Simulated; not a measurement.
# A point defect in CuI (Marshite): I vacancy, part 2 of 3

What does an I vacancy cost in CuI (Marshite), and how do its neighbours move? It is set in a cell of 8 host atoms.

DFT PBE, scalar-relativistic, plane waves, PAW. The steps go on from the part before.

### Step 6. The log goes on: I vacancy (site a), charge +0, atoms relaxed at the host's cell

The COD entry's cell or inner coordinates are ideal or old and differ from later refinements, so a difference from it is no clean test against experiment.

Output, continued:

```text
SCF iter   7: F=—  HF=-49037.019748 eV  |F-HF|=—  |Δ(HF+E_count)|=   3.15e-4  Δρ=3.58e-4 (↑3.45e-4 ↓3.58e-4)  dr2=2.29e-3  dr2_m=1.42e-4  M=0.495 μB ∫|m|=0.516 μB  β_m=0.90  ethr=9.96e-7  ⟨swp⟩=2.0  Hψ=2140  notcnv=0  defer=130
SCF iter   8: F=—  HF=-49037.020379 eV  |F-HF|=—  |Δ(HF+E_count)|=   6.31e-4  Δρ=3.14e-4 (↑2.73e-4 ↓3.14e-4)  dr2=1.16e-3  dr2_m=9.04e-5  M=0.500 μB ∫|m|=0.546 μB  β_m=0.86  ethr=9.96e-7  ⟨swp⟩=3.1  Hψ=2170  notcnv=0  defer=130
SCF iter   9: F=—  HF=-49037.020487 eV  |F-HF|=—  |Δ(HF+E_count)|=   1.09e-4  Δρ=1.44e-4 (↑1.11e-4 ↓1.44e-4)  dr2=2.23e-4  dr2_m=1.10e-5  M=0.500 μB ∫|m|=0.540 μB  β_m=0.93  ethr=9.11e-7  ⟨swp⟩=2.0  Hψ=1663  notcnv=0  defer=130
SCF iter  10: F=—  HF=-49037.020531 eV  |F-HF|=—  |Δ(HF+E_count)|=   4.42e-5  Δρ=1.57e-4 (↑1.57e-4 ↓1.56e-4)  dr2=1.47e-4  dr2_m=4.08e-7  M=0.500 μB ∫|m|=0.537 μB  β_m=0.66  ethr=1.76e-7  ⟨swp⟩=2.0  Hψ=2097  notcnv=0  defer=130
SCF iter  11: F=—  HF=-49037.020502 eV  |F-HF|=—  |Δ(HF+E_count)|=   2.91e-5  Δρ=3.19e-5 (↑2.48e-5 ↓3.19e-5)  dr2=1.42e-5  dr2_m=6.07e-7  M=0.500 μB ∫|m|=0.538 μB  β_m=0.79  ethr=1.15e-7  ⟨swp⟩=2.0  Hψ=1990  notcnv=0  defer=130
SCF iter  12: F=—  HF=-49037.020506 eV  |F-HF|=—  |Δ(HF+E_count)|=   3.89e-6  Δρ=2.36e-5 (↑2.27e-5 ↓2.36e-5)  dr2=6.30e-6  dr2_m=2.89e-7  M=0.500 μB ∫|m|=0.537 μB  β_m=0.79  ethr=1.12e-8  ⟨swp⟩=2.0  Hψ=1550  notcnv=0  defer=130
iter 13 did not close the SCF: its close was put off for a magnetic moment that had not settled (scf_convergence_deferred on its scf_iter line)
SCF iter  13: F=-49037.020507 eV  HF=-49037.020508 eV  |F-HF|=5.77e-7  |Δ(HF+E_count)|=   1.41e-6  Δρ=1.19e-5 (↑7.03e-6 ↓1.19e-5)  dr2=6.27e-7  dr2_m=2.00e-8  M=0.500 μB ∫|m|=0.537 μB  β_m=0.70  ethr=1.05e-9  ⟨swp⟩=14.7  Hψ=9805  notcnv=0
iter 14 did not close the SCF: its close was put off for a magnetic moment that had not settled (scf_convergence_deferred on its scf_iter line)
SCF iter  14: F=-49037.020508 eV  HF=-49037.020508 eV  |F-HF|=1.90e-8  |Δ(HF+E_count)|=   3.91e-8  Δρ=3.04e-6 (↑3.04e-6 ↓2.06e-6)  dr2=4.58e-8  dr2_m=3.71e-9  M=0.500 μB ∫|m|=0.537 μB  β_m=0.85  ethr=4.94e-10  ⟨swp⟩=7.6  Hψ=7910  notcnv=0
SCF iter  15: F=-49037.020508 eV  HF=-49037.020508 eV  |F-HF|=2.35e-8  |Δ(HF+E_count)|=   3.62e-8  Δρ=2.19e-6 (↑2.19e-6 ↓1.99e-6)  dr2=2.88e-8  dr2_m=5.60e-10  M=0.500 μB ∫|m|=0.537 μB  ethr=3.60e-11  ⟨swp⟩=6.1  Hψ=6743  notcnv=0
SCF 3 converged in 15 iterations: F = -49037.020508 eV  dr2 = 2.88e-8
relax step   3: F+E_penalty+E_count = -49037.02050764 eV  Δ(F+E_penalty+E_count) = -4.183e-2 eV  max|allowed force component| = 2.427e-1 eV/Å  Δτ_max = 0.1953 Å  (15 SCF iters, dr2 threshold 1.34e-6 eV, accepted)
[... from here on, the SCF cycles and remarks between the steps are left out ...]
relax step   4: F+E_penalty+E_count = -49037.08171588 eV  Δ(F+E_penalty+E_count) = -6.121e-2 eV  max|allowed force component| = 1.811e-1 eV/Å  Δτ_max = 0.1003 Å  (9 SCF iters, dr2 threshold 1.98e-5 eV, accepted)
relax step   5: F+E_penalty+E_count = -49037.12129920 eV  Δ(F+E_penalty+E_count) = -3.958e-2 eV  max|allowed force component| = 2.442e-1 eV/Å  Δτ_max = 0.1955 Å  (8 SCF iters, dr2 threshold 1.83e-5 eV, accepted)
relax step   6: F+E_penalty+E_count = -49037.17037946 eV  Δ(F+E_penalty+E_count) = -4.908e-2 eV  max|allowed force component| = 1.340e-1 eV/Å  Δτ_max = 0.1627 Å  (8 SCF iters, dr2 threshold 3.32e-5 eV, accepted)
relax step   7: F+E_penalty+E_count = -49037.25461729 eV  Δ(F+E_penalty+E_count) = -8.424e-2 eV  max|allowed force component| = 2.105e-1 eV/Å  Δτ_max = 0.1955 Å  (24 SCF iters, dr2 threshold 5.40e-6 eV, accepted)
relax step   8: F+E_penalty+E_count = -49037.35779838 eV  Δ(F+E_penalty+E_count) = -1.032e-1 eV  max|allowed force component| = 2.256e-1 eV/Å  Δτ_max = 0.1949 Å  (19 SCF iters, dr2 threshold 1.33e-5 eV, accepted)
relax step   9: F+E_penalty+E_count = -49037.38928227 eV  Δ(F+E_penalty+E_count) = -3.148e-2 eV  max|allowed force component| = 7.155e-1 eV/Å  Δτ_max = 0.1979 Å  (9 SCF iters, dr2 threshold 5.09e-5 eV, accepted)
relax step  10: F+E_penalty+E_count = -49037.51659903 eV  Δ(F+E_penalty+E_count) = -1.273e-1 eV  max|allowed force component| = 2.443e-1 eV/Å  Δτ_max = 0.1688 Å  (7 SCF iters, dr2 threshold 1.00e-4 eV, accepted)
relax step  11: F+E_penalty+E_count = -49037.59103891 eV  Δ(F+E_penalty+E_count) = -7.444e-2 eV  max|allowed force component| = 1.070e-1 eV/Å  Δτ_max = 0.2000 Å  (13 SCF iters, dr2 threshold 6.95e-6 eV, accepted)
relax step  12: F+E_penalty+E_count = -49037.60908221 eV  Δ(F+E_penalty+E_count) = -1.804e-2 eV  max|allowed force component| = 2.093e-2 eV/Å  Δτ_max = 0.1200 Å  (14 SCF iters, dr2 threshold 1.33e-6 eV, accepted)
iter 1 solved again at ethr=2.42e-12 eV; its pass at ethr=3.10e-3 eV (dr2=3.07e-9 eV) is discarded
SCF iter   1: F=—  HF=-49037.609082 eV  |F-HF|=—  |Δ(HF+E_count)|=         —  Δρ=1.14e-6 (↑9.14e-7 ↓1.14e-6)  dr2=3.08e-9  dr2_m=1.24e-9  M=-0.251 μB ∫|m|=0.257 μB  β_m=0.30  ethr=2.42e-12  ⟨swp⟩=1.0  Hψ=2976  notcnv=0
preconditioner: auto → none  [metal: Δε(μ)=0.006 eV  Ē_g=8.496 eV  σ=0.010 eV  W_gap=0.33  n_scr=56 (ndim 8)  ℏωp=20.0 eV  f_vac=0.323  D(μ)=17.73/eV (n_scr^D=202)]
iter 2 did not close the SCF: its close was put off for a magnetic moment that had not settled (scf_convergence_deferred on its scf_iter line)
SCF iter   2: F=-49037.609082 eV  HF=-49037.609082 eV  |F-HF|=1.96e-10  |Δ(HF+E_count)|=   1.14e-9  Δρ=1.01e-6 (↑6.65e-7 ↓1.01e-6)  dr2=1.86e-9  dr2_m=9.46e-10  M=-0.251 μB ∫|m|=0.257 μB  β_m=0.31  ethr=2.42e-12  ⟨swp⟩=7.0  Hψ=6086  notcnv=0
iter 3 did not close the SCF: its close was put off for a magnetic moment that had not settled (scf_convergence_deferred on its scf_iter line)
SCF iter   3: F=-49037.609082 eV  HF=-49037.609082 eV  |F-HF|=7.13e-10  |Δ(HF+E_count)|=  7.64e-10  Δρ=8.29e-7 (↑5.27e-7 ↓8.29e-7)  dr2=1.00e-9  dr2_m=6.92e-10  M=-0.251 μB ∫|m|=0.257 μB  β_m=0.40  ethr=1.47e-12  ⟨swp⟩=5.0  Hψ=6217  notcnv=0
SCF iter   4: F=-49037.609082 eV  HF=-49037.609082 eV  |F-HF|=8.08e-10  |Δ(HF+E_count)|=   2.44e-9  Δρ=4.93e-7 (↑3.75e-7 ↓4.93e-7)  dr2=1.01e-9  dr2_m=1.17e-10  M=-0.251 μB ∫|m|=0.257 μB  ethr=1.00e-12  ⟨swp⟩=5.1  Hψ=6584  notcnv=0
SCF 13 converged in 4 iterations: F = -49037.609082 eV  dr2 = 1.01e-9
relax step  13: F+E_penalty+E_count = -49037.60908221 eV  Δ(F+E_penalty+E_count) = -3.682e-9 eV  max|allowed force component| = 2.091e-2 eV/Å  Δτ_max = 0.0000 Å  (4 SCF iters, accepted)
SCF converged after 4 iterations
Magnetization: -0.2510 μB (63.3745 up, 63.6255 down)
Absolute magnetization: 0.2592 μB (∫|ρ↑−ρ↓|, with the PAW one-centre terms)
Spin contamination: 0.0003 ħ² per cell (⟨S²⟩ above its minimum at these occupations)
Per-site moments (μB) at R_I (Å): [(-0.02605751586000328, 1.0442420037000175), (-0.026772841434625605, 1.0429467121950236), (-0.02686197774430505, 1.0429467121950236), (-0.006627619058195232, 1.067652564423252), (-0.015281564392591354, 1.0478614448603623), (-0.015258605850461036, 1.0488090308831293), (-0.010674809598421039, 1.048344004776687)]
Free energy (F): -49037.609082 eV
Harris-Foulkes:  -49037.609082 eV  (|F-HF|=8.08e-10)
Internal energy: -49037.608195 eV  (E = F + TS)
E sigma→0 (E₀):  -49037.608639 eV
Entropy (-TS):   -0.000887 eV (-0.127 meV/atom)
Fermi energy:    7.129359 eV
--- Per-component energies (eV) ---
  E_band       = -3399.889124
  E_kinetic    = 1770.761246
  E_local      = -34484.437683  (includes V_loc(G=0)·N_el)
  E_nonlocal   = 1333.995361
  E_hartree    = 15975.753125
  E_xc         = -734.633091
  E_vxc        = -837.672875  (∫ρ·V_xc dr)
  E_paw        = -21142.242168  (= ΣΔE_a)
  E_vpaw       = -3134.038999  (= ΣTr[D̂ρ^β])
  E_aug_tail   = 0.001174  (compensation charges beyond the density's cutoff)
  E_ewald      = -11756.806160
  E_smearing   = -0.000887  (= −TS)
  E_closure    = 0.000000  (closes the sum)
  Σ components = -49037.609082   (vs F -49037.609082, Δ=0.00e0)
--- Forces (eV/Å), atoms counted from 1 ---
  atom   1  Cu     0.01319962     0.00302450     0.00071870
  atom   2  Cu    -0.00108698    -0.00062094    -0.00623839
  atom   3  Cu     0.01649942     0.00056759     0.01257503
  atom   4  Cu    -0.00476241    -0.00389153     0.00065798
  atom   5  I     -0.00932066    -0.00017216     0.02091316
  atom   6  I      0.00400569    -0.00488970    -0.00859190
  atom   7  I     -0.01853409     0.00598360    -0.02003822
  max |Σ_I F_I| component: 3.63e-6 eV/Å
--- Band table (eV; the first three rows and the last of 16) ---
  k-point 0 ↑: bands = ["-105.8592", "-105.8514", "-105.8419", "-105.3194", "-63.2996", "-63.2944", "-63.2770", "-63.2703", "-63.2423", "-63.2357", "-63.2298", "-63.2261", "-63.2203", "-62.7562", "-62.7287", "-62.7260", "-39.8947", "-39.8849", "-39.8814", "-39.8758", "-39.8720", "-39.8664", "-39.8474", "-39.8356", "-39.8297", "-39.7809", "-39.7785", "-39.7733", "-39.7708", "-39.7672", "-39.7647", "-8.0862", "-7.4426", "-7.4343", "0.1838", "0.3744", "0.3796", "1.5735", "1.9436", "1.9521", "2.3581", "2.3656", "2.5469", "2.8580", "3.4613", "3.4626", "3.5568", "4.0043", "4.0151", "4.0264", "4.1819", "4.1859", "4.2641", "4.2880", "4.2941", "4.4407", "4.4533", "4.6104", "4.6141", "4.9452", "5.0992", "5.3727", "5.3783", "5.4301", "7.0652", "8.9171", "8.9233", "8.9762", "10.0191", "10.0314", "11.0654", "12.9262", "12.9384", "13.2157", "13.3728", "13.3870", "13.9832"]
  k-point 1 ↑: bands = ["-105.8592", "-105.8514", "-105.8419", "-105.3194", "-63.2996", "-63.2944", "-63.2770", "-63.2703", "-63.2423", "-63.2357", "-63.2298", "-63.2261", "-63.2203", "-62.7562", "-62.7287", "-62.7259", "-39.8947", "-39.8849", "-39.8814", "-39.8758", "-39.8720", "-39.8664", "-39.8474", "-39.8356", "-39.8298", "-39.7809", "-39.7785", "-39.7733", "-39.7708", "-39.7672", "-39.7647", "-7.8971", "-7.6512", "-7.4345", "0.3448", "0.4919", "0.5448", "1.2770", "1.8199", "1.9801", "2.0935", "2.1576", "2.4634", "2.9578", "3.4051", "3.5158", "3.5765", "3.8610", "3.9827", "4.0490", "4.0739", "4.0956", "4.1805", "4.3128", "4.3536", "4.4469", "4.5245", "4.5368", "4.5657", "4.6977", "4.8487", "4.9867", "5.4394", "7.2213", "7.9605", "9.1176", "9.3009", "10.0057", "10.1783", "10.6768", "11.2039", "11.7639", "12.2107", "12.3008", "12.6651", "12.8181", "13.1655"]
  k-point 2 ↑: bands = ["-105.8592", "-105.8514", "-105.8419", "-105.3194", "-63.2996", "-63.2944", "-63.2770", "-63.2703", "-63.2423", "-63.2357", "-63.2298", "-63.2261", "-63.2203", "-62.7562", "-62.7287", "-62.7259", "-39.8947", "-39.8849", "-39.8814", "-39.8758", "-39.8720", "-39.8664", "-39.8474", "-39.8356", "-39.8298", "-39.7809", "-39.7785", "-39.7733", "-39.7708", "-39.7672", "-39.7647", "-7.9011", "-7.6421", "-7.4396", "0.3414", "0.4975", "0.5438", "1.2751", "1.8260", "1.9719", "2.0982", "2.1596", "2.4596", "2.9582", "3.4061", "3.5177", "3.5744", "3.8601", "3.9882", "4.0421", "4.0732", "4.0919", "4.1824", "4.3132", "4.3558", "4.4507", "4.5258", "4.5333", "4.5665", "4.6960", "4.8471", "4.9886", "5.4408", "7.2214", "7.9534", "9.1221", "9.3023", "9.9954", "10.1856", "10.6647", "11.1987", "11.7710", "12.2055", "12.3100", "12.6700", "12.8249", "13.1710"]
  k-point 7 ↓: bands = ["-105.8705", "-105.8642", "-105.8548", "-105.3280", "-63.3077", "-63.3023", "-63.2920", "-63.2843", "-63.2570", "-63.2496", "-63.2475", "-63.2389", "-63.2301", "-62.7675", "-62.7350", "-62.7333", "-39.8989", "-39.8882", "-39.8874", "-39.8817", "-39.8771", "-39.8714", "-39.8506", "-39.8406", "-39.8347", "-39.7830", "-39.7807", "-39.7755", "-39.7732", "-39.7695", "-39.7671", "-7.6975", "-7.6535", "-7.6471", "-1.0733", "0.9866", "1.2208", "1.2222", "1.5899", "1.5982", "2.4147", "2.4200", "2.6726", "2.9092", "3.3413", "3.4647", "3.4666", "3.6259", "3.8483", "3.8496", "4.1358", "4.1453", "4.2395", "4.2447", "4.2973", "4.3725", "4.3757", "4.4381", "5.1465", "5.1497", "5.3099", "5.3781", "5.3813", "7.0924", "8.2662", "8.3063", "8.3118", "9.7854", "11.0843", "11.0951", "11.5171", "11.9136", "12.4153", "12.4202", "12.5447", "12.5553", "12.9985"]
--- Relaxed structure (13 steps of the walk, 13 accepted, 0 SCFs on fresh bases) ---
  F+E_penalty+E_count = -49037.60908221 eV   max|allowed force component| = 2.091e-2 eV/Å
  atoms:
    - { symbol: Cu, position: [0.37459061608864813, 0.32528962617940804, 0.32310686883046896] }
    - { symbol: Cu, position: [0.6698693461133012, 0.6198999681410283, 0.3244703121994648] }
    - { symbol: Cu, position: [0.6684768572660391, 0.3253833468402719, 0.618240619921306] }
    - { symbol: Cu, position: [0.23243846918852665, 0.7614433367660016, 0.7612436876300445] }
    - { symbol: I, position: [0.4989128187336403, 0.4977237203521624, 0.9631885318404918] }
    - { symbol: I, position: [0.49672672144232516, 0.964102303003618, 0.4952122159489796] }
    - { symbol: I, position: [0.031170179667518845, 0.49646104601750946, 0.4949495090292437] }
--- Löwdin populations: 7 sites ---
  site symbol       q [e]    m [muB]
     0     Cu     18.5804    -0.0260
     1     Cu     18.5827    -0.0279
     2     Cu     18.5841    -0.0281
     3     Cu     18.6914    -0.0028
     4      I     17.2219    -0.0272
     5      I     17.2230    -0.0271
     6      I     17.2177    -0.0192
  spilling = 0.007078 (of n_electrons = 127.000000)
```

Run time: 4.1 min. Hardware: 2 threads of Arm Neoverse V1, shared host; peak memory 0.69 GiB.

Step by step:

| step | energy from step 1 (eV/cell) | largest force component (eV/Å) |
| --- | --- | --- |
| 1 | 0.0000 | 0.2528 |
| 2 | -0.0485 | 0.1464 |
| 3 | -0.0903 | 0.2427 |
| 4 | -0.1515 | 0.1811 |
| 5 | -0.1911 | 0.2442 |
| 6 | -0.2402 | 0.1340 |
| 7 | -0.3244 | 0.2105 |
| 8 | -0.4276 | 0.2256 |
| 9 | -0.4591 | 0.7155 |
| 10 | -0.5864 | 0.2443 |
| 11 | -0.6608 | 0.1070 |
| 12 | -0.6789 | 0.0209 |
| 13 | -0.6789 | 0.0209 |

Step 1 is the start. Step 13 solves the same geometry again.

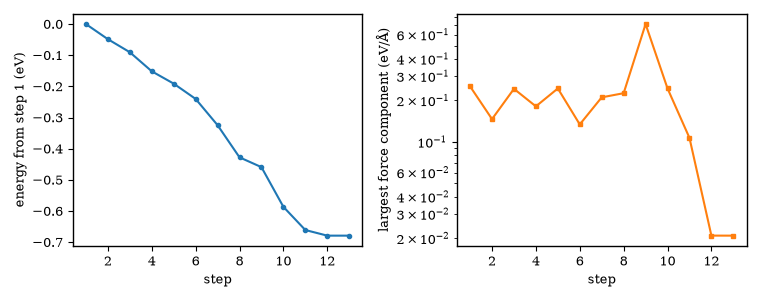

Energy and largest force along the relaxation.

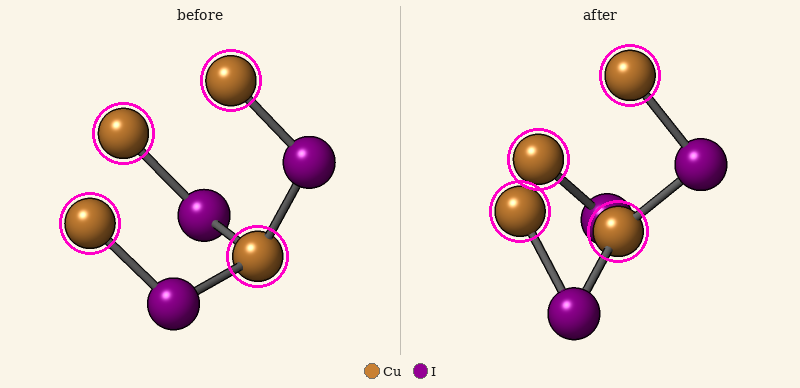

Before and after, at one scale. Each atom of the cell is drawn once, at one copy chosen for all pictures, so bonds across the cell's faces may be missing.

The largest move, 1.03 Å, is shared by several atoms, Cu1 among them.

The cell's moment is -0.25 μB; within the atoms' spheres the largest parts sit on no single atom.

The maps below use the cell's axes, with the origin moved to put the defect at the centre.

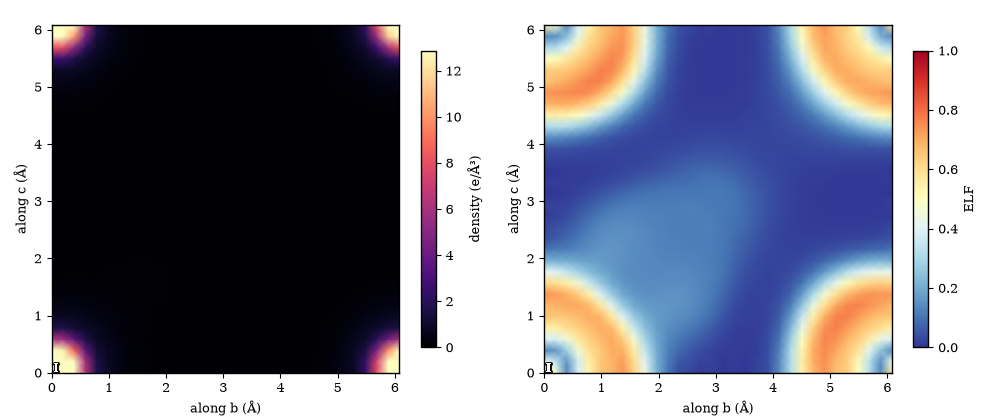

Density (left) and ELF (right) in a lattice plane of the grid's cell (edges 6.08 and 6.08 Å, at 0.547 of the third edge), which holds I. Only atoms in the plane are labelled; the density scale stops at 12.87 e/Å³. Both are smooth fields of the valence electrons: close to the nuclei they are not physical.

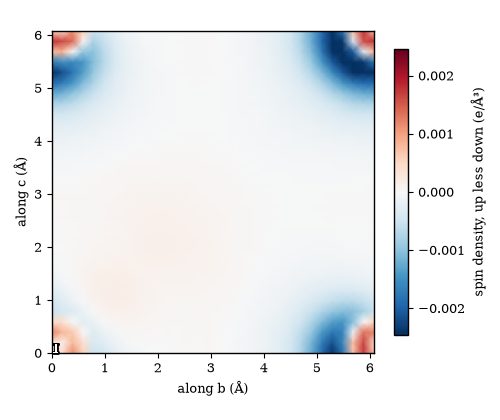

Spin density in a lattice plane of the grid's cell (edges 6.08 and 6.08 Å, at 0.547 of the third edge), which holds I.

Outside the cores ELF peaks at 0.77 beside I, off the lines to its neighbours, 1.3 Å from I.

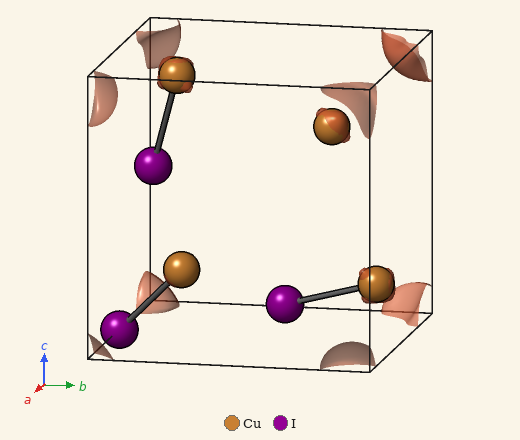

Surfaces of spin density at ±0.010 e/Å³ (blue: more up, orange: more down), with the defect at the middle of the cell.

### Step 7. Charge 0 again, with another moment

From the relaxed positions the run starts again with a total moment of 3 μB; the lower of the two states is kept.

Input file input.yaml:

```yaml
crystal:
  lattice:
    - [6.078006813, 0.0, 0.0]
    - [0.0, -6.078006813, 0.0]
    - [0.0, 0.0, -6.078006813]
  atoms:
    - { symbol: Cu, position: [0.3745906161, 0.3252896262, 0.3231068688], spin: 0.75 }
    - { symbol: Cu, position: [0.6698693461, 0.6198999681, 0.3244703122], spin: 0.75 }
    - { symbol: Cu, position: [0.6684768573, 0.3253833468, 0.6182406199], spin: 0.75 }
    - { symbol: Cu, position: [0.2324384692, 0.7614433368, 0.7612436876], spin: 0.75 }
    - { symbol: I, position: [0.4989128187, 0.4977237204, 0.9631885318] }
    - { symbol: I, position: [0.4967267214, 0.964102303, 0.4952122159] }
    - { symbol: I, position: [0.0311701797, 0.496461046, 0.494949509] }
  host:
    lattice:
      - [0.0, 3.0390034065, 3.0390034065]
      - [3.0390034065, 0.0, 3.0390034065]
      - [3.0390034065, 3.0390034065, 0.0]
    atoms:
      - { symbol: Cu, position: [0.25, 0.25, 0.25] }
      - { symbol: I, position: [0.0, 0.0, 0.0] }
basis:
  ecutwfc: 420
  xc_grid: 2
kpoints:
  mp_grid: { grid: [2, 2, 2], shift: [0.0, 0.0, 0.0] }
hamiltonian:
  xc: pbe
scf:
  occupations: { method: gaussian, width: 0.01 }
output:
  forces: true
  stress: false
  eigenvalues: true
  populations: true
  charged_corrections: { defect_position: [0.0, 1.0, 1.0] }
  write_density: true
  write_potential: true
  elf: true
  volumetric_format: npy
magnetization:
  spin_polarized: true
relax:
  adjacent_minimum: "off"
  f_tol: 0.025
  max_steps: 45
```

Command:

```sh
$ dft run input.yaml --threads 2 --pin off --max-ram 5120MiB --backend cpu --events-out ev --progress --plain --runs-dir out
```

Output (excerpt; [...] marks lines left out):

```text
Warning: RAYON_NUM_THREADS=2 ignored (pool sized by the plan → 2); use --threads N
[...]
[... 4 set-up lines as earlier in the session ...]
[...]
Crystal: 7 atoms, lattice volume = 224.535 Å³
[...]
relax step   1: F+E_penalty+E_count = -49037.60908055 eV  Δ(F+E_penalty+E_count) = +0.000e0 eV  max|allowed force component| = 2.103e-2 eV/Å  Δτ_max = 0.0000 Å  (16 SCF iters, dr2 threshold 1.56e-5 eV, accepted)
[...]
Starting moments: Σ|m| = 3 μB on 4 of 7 sites; this step starts from the density that it was given
[...]
SCF iter   7: F=-49037.609082 eV  HF=-49037.609082 eV  |F-HF|=2.98e-10  |Δ(HF+E_count)|=   1.28e-9  Δρ=6.53e-7 (↑6.53e-7 ↓3.79e-7)  dr2=7.95e-10  dr2_m=3.74e-10  M=0.251 μB ∫|m|=0.257 μB  β_m=0.43  ethr=2.74e-12  ⟨swp⟩=5.1  Hψ=6298  notcnv=0
[...]
```

(Part 2 of 3 ends here.)
